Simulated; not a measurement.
# Molecular dynamics, with input and output: C3H12GaSi (part 1 of 2)

System: C3H12GaSi, multiplicity 2.
Method: UKS PBE0-D4/def2-SVP.

Figures and captions count atoms from 1; the log counts them from 0 in places.

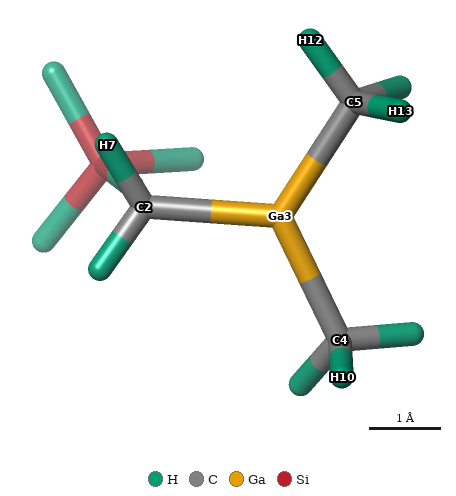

**Figure 1.** The input geometry (stick view, seen at a tilt; atoms are numbered from 1 in the order of the input). Sticks mark near contacts.

## Input file
```yaml
crystal:
  periodic: [false, false, false]
  atoms:
    - {symbol: H, position_ang: [-1.557884, -0.191116, 0.633255]}
    - {symbol: C, position_ang: [-0.688061, 1.097935, 0.768183]}
    - {symbol: Ga, position_ang: [0.943980, 0.615818, -0.183958]}
    - {symbol: C, position_ang: [2.413888, -0.232230, 0.821425]}
    - {symbol: C, position_ang: [1.051784, 0.911262, -2.130431]}
    - {symbol: Si, position_ang: [-2.618213, -1.421041, 0.606685]}
    - {symbol: H, position_ang: [-1.420349, 1.769677, 0.320754]}
    - {symbol: H, position_ang: [-0.714367, 1.132618, 1.857098]}
    - {symbol: H, position_ang: [3.024206, -0.877818, 0.186921]}
    - {symbol: H, position_ang: [3.072207, 0.539879, 1.232358]}
    - {symbol: H, position_ang: [2.037993, -0.817860, 1.663193]}
    - {symbol: H, position_ang: [0.188277, 1.453393, -2.518686]}
    - {symbol: H, position_ang: [1.956252, 1.469105, -2.387838]}
    - {symbol: H, position_ang: [1.115080, -0.049709, -2.650279]}
    - {symbol: H, position_ang: [-2.929997, -1.847917, 1.996398]}
    - {symbol: H, position_ang: [-2.008514, -2.557979, -0.136081]}
    - {symbol: H, position_ang: [-3.866482, -0.994017, -0.078998]}
basis:
  gaussian: {orbitals: def2-SVP}
magnetization: {spin_polarized: true, initial_magnetization: 1}
hamiltonian: {xc: pbe0, dispersion: d4}
md: {n_steps: 60, timestep: 0.25, temperature: 1000, ensemble: nve, seed: 310, initial_velocities: maxwell_boltzmann}
```

Machine: 4 CPU threads and a GPU, shared host.

Run as:
```bash
dft run in.yaml --threads 4 --pin off --events-out ev --progress --plain --max-ram 66560MiB --backend cuda --devices 0, --max-vram 37GiB
```

## Output
```
Functional definition: PBE0
  name "PBE0"
  cite "Adamo & Barone, J. Chem. Phys. 110, 6158 (1999) doi:10.1063/1.478522"
  cite "Perdew, Burke & Ernzerhof, Phys. Rev. Lett. 77, 3865 (1996) doi:10.1103/PhysRevLett.77.3865"
  parent pbe
  parameter a = 0.25
  parameter kappa = 0.804
  parameter beta = 0.06672455060314922
  exchange = (1 - a)*pbe_x(kappa = kappa, mu = beta*pi^2/3) + a*exact_x
  correlation = pbe_c(beta = beta)
1667 factors; integrals over basis functions are off by at most 4.7e-4 eV
mean field evaluation 1: about -63521.8273 eV, gradient 5.1e1 eV
mean field evaluation 2: about -63517.4762 eV, gradient 5.7e1 eV
mean field evaluation 4: about -63534.0561 eV, gradient 2.5e0 eV
mean field evaluation 8: about -63534.0965 eV, gradient 2.3e-1 eV
mean field evaluation 16: about -63534.0970 eV, gradient 1.6e-4 eV
mean field -63534.09701555 eV, -2334.8350003638 hartree, gradient 2.9e-5 eV, S^2 0.757375; 0 other end points of the search recorded, 0 dependent functions left out
the calculation of the forces begins
reference -63534.09705355 eV, -2334.8350017601 hartree; 38, 37 occupied and 114, 115 virtual orbitals, 1667 factors
md step     0: t =     0.00 fs  T =  1000.0 K  F+E_penalty+E_count = -63534.38991788 eV  E_kin = 1.938900 eV  conserved = -63532.45101789 eV  (31 SCF iters)
these checks for a lower state are left out or cut short: starts, cluster_reference, orbital_swaps, neighbouring_geometries, increment
1667 factors; integrals over basis functions are off by at most 4.7e-4 eV
mean field -63534.08663963 eV, -2334.8346190557 hartree, gradient 6.0e-5 eV, S^2 0.757363; 0 other end points of the search recorded, 0 dependent functions left out
the calculation of the forces begins
reference -63534.08667763 eV, -2334.8346204523 hartree; 38, 37 occupied and 114, 115 virtual orbitals, 1667 factors
md step     1: t =     0.25 fs  T =   994.8 K  F+E_penalty+E_count = -63534.37964484 eV  E_kin = 1.928792 eV  conserved = -63532.45085295 eV  (29 SCF iters)
[... from here on the SCF iterations and repeated set-up lines of each step are left out, up to the last step ...]
md step     2: t =     0.50 fs  T =   976.4 K  F+E_penalty+E_count = -63534.34371101 eV  E_kin = 1.893134 eV  conserved = -63532.45057743 eV  (29 SCF iters)
md step     3: t =     0.75 fs  T =   946.9 K  F+E_penalty+E_count = -63534.28608068 eV  E_kin = 1.835857 eV  conserved = -63532.45022382 eV  (29 SCF iters)
md step     4: t =     1.00 fs  T =   908.9 K  F+E_penalty+E_count = -63534.21200206 eV  E_kin = 1.762174 eV  conserved = -63532.44982795 eV  (29 SCF iters)
md step     5: t =     1.25 fs  T =   865.5 K  F+E_penalty+E_count = -63534.12744792 eV  E_kin = 1.678022 eV  conserved = -63532.44942613 eV  (29 SCF iters)
md step     6: t =     1.50 fs  T =   819.8 K  F+E_penalty+E_count = -63534.03854799 eV  E_kin = 1.589495 eV  conserved = -63532.44905255 eV  (29 SCF iters)
md step     7: t =     1.75 fs  T =   774.8 K  F+E_penalty+E_count = -63533.95104536 eV  E_kin = 1.502308 eV  conserved = -63532.44873706 eV  (27 SCF iters)
md step     8: t =     2.00 fs  T =   733.1 K  F+E_penalty+E_count = -63533.86982130 eV  E_kin = 1.421320 eV  conserved = -63532.44850172 eV  (27 SCF iters)
md step     9: t =     2.25 fs  T =   696.4 K  F+E_penalty+E_count = -63533.79854364 eV  E_kin = 1.350186 eV  conserved = -63532.44835745 eV  (28 SCF iters)
md step    10: t =     2.50 fs  T =   665.9 K  F+E_penalty+E_count = -63533.73948623 eV  E_kin = 1.291183 eV  conserved = -63532.44830307 eV  (27 SCF iters)
md step    11: t =     2.75 fs  T =   642.2 K  F+E_penalty+E_count = -63533.69353752 eV  E_kin = 1.245212 eV  conserved = -63532.44832570 eV  (27 SCF iters)
md step    12: t =     3.00 fs  T =   625.1 K  F+E_penalty+E_count = -63533.66038360 eV  E_kin = 1.211979 eV  conserved = -63532.44840495 eV  (27 SCF iters)
md step    13: t =     3.25 fs  T =   613.9 K  F+E_penalty+E_count = -63533.63881113 eV  E_kin = 1.190294 eV  conserved = -63532.44851742 eV  (27 SCF iters)
md step    14: t =     3.50 fs  T =   607.8 K  F+E_penalty+E_count = -63533.62706025 eV  E_kin = 1.178418 eV  conserved = -63532.44864213 eV  (27 SCF iters)
md step    15: t =     3.75 fs  T =   605.7 K  F+E_penalty+E_count = -63533.62315332 eV  E_kin = 1.174391 eV  conserved = -63532.44876253 eV  (28 SCF iters)
md step    16: t =     4.00 fs  T =   606.7 K  F+E_penalty+E_count = -63533.62515085 eV  E_kin = 1.176282 eV  conserved = -63532.44886856 eV  (27 SCF iters)
md step    17: t =     4.25 fs  T =   609.8 K  F+E_penalty+E_count = -63533.63130759 eV  E_kin = 1.182350 eV  conserved = -63532.44895806 eV  (28 SCF iters)
md step    18: t =     4.50 fs  T =   614.3 K  F+E_penalty+E_count = -63533.64012508 eV  E_kin = 1.191091 eV  conserved = -63532.44903385 eV  (27 SCF iters)
md step    19: t =     4.75 fs  T =   619.5 K  F+E_penalty+E_count = -63533.65032487 eV  E_kin = 1.201223 eV  conserved = -63532.44910215 eV  (27 SCF iters)
md step    20: t =     5.00 fs  T =   624.9 K  F+E_penalty+E_count = -63533.66076885 eV  E_kin = 1.211599 eV  conserved = -63532.44917016 eV  (27 SCF iters)
md step    21: t =     5.25 fs  T =   629.8 K  F+E_penalty+E_count = -63533.67036064 eV  E_kin = 1.221116 eV  conserved = -63532.44924462 eV  (27 SCF iters)
md step    22: t =     5.50 fs  T =   633.7 K  F+E_penalty+E_count = -63533.67795648 eV  E_kin = 1.228627 eV  conserved = -63532.44932962 eV  (32 SCF iters)
md step    23: t =     5.75 fs  T =   635.9 K  F+E_penalty+E_count = -63533.68231422 eV  E_kin = 1.232889 eV  conserved = -63532.44942536 eV  (28 SCF iters)
md step    24: t =     6.00 fs  T =   635.7 K  F+E_penalty+E_count = -63533.68210236 eV  E_kin = 1.232576 eV  conserved = -63532.44952666 eV  (28 SCF iters)
md step    25: t =     6.25 fs  T =   632.5 K  F+E_penalty+E_count = -63533.67598906 eV  E_kin = 1.226367 eV  conserved = -63532.44962203 eV  (27 SCF iters)
md step    26: t =     6.50 fs  T =   625.7 K  F+E_penalty+E_count = -63533.66282404 eV  E_kin = 1.213131 eV  conserved = -63532.44969339 eV  (28 SCF iters)
md step    27: t =     6.75 fs  T =   614.9 K  F+E_penalty+E_count = -63533.64191437 eV  E_kin = 1.192197 eV  conserved = -63532.44971743 eV  (27 SCF iters)
md step    28: t =     7.00 fs  T =   600.2 K  F+E_penalty+E_count = -63533.61337090 eV  E_kin = 1.163702 eV  conserved = -63532.44966896 eV  (27 SCF iters)
md step    29: t =     7.25 fs  T =   582.3 K  F+E_penalty+E_count = -63533.57846874 eV  E_kin = 1.128941 eV  conserved = -63532.44952802 eV  (27 SCF iters)
md step    30: t =     7.50 fs  T =   562.5 K  F+E_penalty+E_count = -63533.53991874 eV  E_kin = 1.090630 eV  conserved = -63532.44928860 eV  (28 SCF iters)
md step    31: t =     7.75 fs  T =   543.1 K  F+E_penalty+E_count = -63533.50191399 eV  E_kin = 1.052946 eV  conserved = -63532.44896783 eV  (29 SCF iters)
md step    32: t =     8.00 fs  T =   526.7 K  F+E_penalty+E_count = -63533.46981376 eV  E_kin = 1.021200 eV  conserved = -63532.44861368 eV  (28 SCF iters)
md step    33: t =     8.25 fs  T =   516.3 K  F+E_penalty+E_count = -63533.44938174 eV  E_kin = 1.001082 eV  conserved = -63532.44829935 eV  (28 SCF iters)
md step    34: t =     8.50 fs  T =   514.5 K  F+E_penalty+E_count = -63533.44565144 eV  E_kin = 0.997543 eV  conserved = -63532.44810840 eV  (28 SCF iters)
md step    35: t =     8.75 fs  T =   522.7 K  F+E_penalty+E_count = -63533.46166120 eV  E_kin = 1.013553 eV  conserved = -63532.44810790 eV  (28 SCF iters)
md step    36: t =     9.00 fs  T =   541.1 K  F+E_penalty+E_count = -63533.49744733 eV  E_kin = 1.049123 eV  conserved = -63532.44832448 eV  (28 SCF iters)
md step    37: t =     9.25 fs  T =   567.8 K  F+E_penalty+E_count = -63533.54966196 eV  E_kin = 1.100931 eV  conserved = -63532.44873068 eV  (28 SCF iters)
md step    38: t =     9.50 fs  T =   599.7 K  F+E_penalty+E_count = -63533.61200083 eV  E_kin = 1.162750 eV  conserved = -63532.44925114 eV  (28 SCF iters)
md step    39: t =     9.75 fs  T =   632.6 K  F+E_penalty+E_count = -63533.67633892 eV  E_kin = 1.226551 eV  conserved = -63532.44978769 eV  (28 SCF iters)
md step    40: t =    10.00 fs  T =   662.2 K  F+E_penalty+E_count = -63533.73422547 eV  E_kin = 1.283979 eV  conserved = -63532.45024692 eV  (31 SCF iters)
md step    41: t =    10.25 fs  T =   684.8 K  F+E_penalty+E_count = -63533.77832251 eV  E_kin = 1.327761 eV  conserved = -63532.45056152 eV  (30 SCF iters)
md step    42: t =    10.50 fs  T =   697.7 K  F+E_penalty+E_count = -63533.80346341 eV  E_kin = 1.352764 eV  conserved = -63532.45069910 eV  (30 SCF iters)
md step    43: t =    10.75 fs  T =   699.6 K  F+E_penalty+E_count = -63533.80719062 eV  E_kin = 1.356531 eV  conserved = -63532.45065956 eV  (30 SCF iters)
md step    44: t =    11.00 fs  T =   690.8 K  F+E_penalty+E_count = -63533.78980050 eV  E_kin = 1.339334 eV  conserved = -63532.45046621 eV  (30 SCF iters)
md step    45: t =    11.25 fs  T =   672.5 K  F+E_penalty+E_count = -63533.75401647 eV  E_kin = 1.303860 eV  conserved = -63532.45015632 eV  (32 SCF iters)
md step    46: t =    11.50 fs  T =   647.1 K  F+E_penalty+E_count = -63533.70443012 eV  E_kin = 1.254656 eV  conserved = -63532.44977411 eV  (30 SCF iters)
md step    47: t =    11.75 fs  T =   617.6 K  F+E_penalty+E_count = -63533.64682156 eV  E_kin = 1.197457 eV  conserved = -63532.44936469 eV  (30 SCF iters)
md step    48: t =    12.00 fs  T =   587.2 K  F+E_penalty+E_count = -63533.58744377 eV  E_kin = 1.138470 eV  conserved = -63532.44897358 eV  (28 SCF iters)
md step    49: t =    12.25 fs  T =   558.9 K  F+E_penalty+E_count = -63533.53231666 eV  E_kin = 1.083676 eV  conserved = -63532.44864033 eV  (28 SCF iters)
md step    50: t =    12.50 fs  T =   535.5 K  F+E_penalty+E_count = -63533.48659379 eV  E_kin = 1.038197 eV  conserved = -63532.44839705 eV  (28 SCF iters)
md step    51: t =    12.75 fs  T =   518.7 K  F+E_penalty+E_count = -63533.45405105 eV  E_kin = 1.005787 eV  conserved = -63532.44826416 eV  (28 SCF iters)
md step    52: t =    13.00 fs  T =   509.8 K  F+E_penalty+E_count = -63533.43675993 eV  E_kin = 0.988513 eV  conserved = -63532.44824699 eV  (28 SCF iters)
md step    53: t =    13.25 fs  T =   508.9 K  F+E_penalty+E_count = -63533.43499276 eV  E_kin = 0.986657 eV  conserved = -63532.44833531 eV  (28 SCF iters)
md step    54: t =    13.50 fs  T =   515.2 K  F+E_penalty+E_count = -63533.44737061 eV  E_kin = 0.998866 eV  conserved = -63532.44850487 eV  (28 SCF iters)
md step    55: t =    13.75 fs  T =   527.4 K  F+E_penalty+E_count = -63533.47122314 eV  E_kin = 1.022500 eV  conserved = -63532.44872350 eV  (28 SCF iters)
md step    56: t =    14.00 fs  T =   543.7 K  F+E_penalty+E_count = -63533.50308026 eV  E_kin = 1.054123 eV  conserved = -63532.44895692 eV  (28 SCF iters)
md step    57: t =    14.25 fs  T =   562.2 K  F+E_penalty+E_count = -63533.53919970 eV  E_kin = 1.090025 eV  conserved = -63532.44917493 eV  (28 SCF iters)
md step    58: t =    14.50 fs  T =   581.1 K  F+E_penalty+E_count = -63533.57603604 eV  E_kin = 1.126680 eV  conserved = -63532.44935607 eV  (28 SCF iters)
md step    59: t =    14.75 fs  T =   598.8 K  F+E_penalty+E_count = -63533.61058409 eV  E_kin = 1.161095 eV  conserved = -63532.44948866 eV  (28 SCF iters)
these checks for a lower state are left out or cut short: starts, cluster_reference, orbital_swaps, neighbouring_geometries, increment
1667 factors; integrals over basis functions are off by at most 5.3e-4 eV
mean field -63533.34503940 eV, -2334.8073657499 hartree, gradient 1.2e-5 eV, S^2 0.755368; 0 other end points of the search recorded, 0 dependent functions left out
the calculation of the forces begins
reference -63533.34507620 eV, -2334.8073671023 hartree; 38, 37 occupied and 114, 115 virtual orbitals, 1667 factors
1667 factors; integrals over basis functions are off by at most 5.3e-4 eV
mean field evaluation 416: about -63533.3450 eV, gradient 6.9e-2 eV
mean field -63533.34503940 eV, -2334.8073657499 hartree, gradient 1.2e-5 eV, S^2 0.755368; 1 other end points of the search recorded, 0 dependent functions left out
the calculation of the forces begins
reference -63533.34507620 eV, -2334.8073671023 hartree; 38, 37 occupied and 114, 115 virtual orbitals, 1667 factors
md step    60: t =    15.00 fs  T =   614.3 K  F+E_penalty+E_count = -63533.64057152 eV  E_kin = 1.191000 eV  conserved = -63532.44957179 eV  (32 SCF iters)
```

The run behind this (17 atoms in its input) took 1.9 min of wall time on one NVIDIA H100 GPU, with 4 threads of AMD EPYC 7R13. The machine and GPU were shared, and the program was a development build.
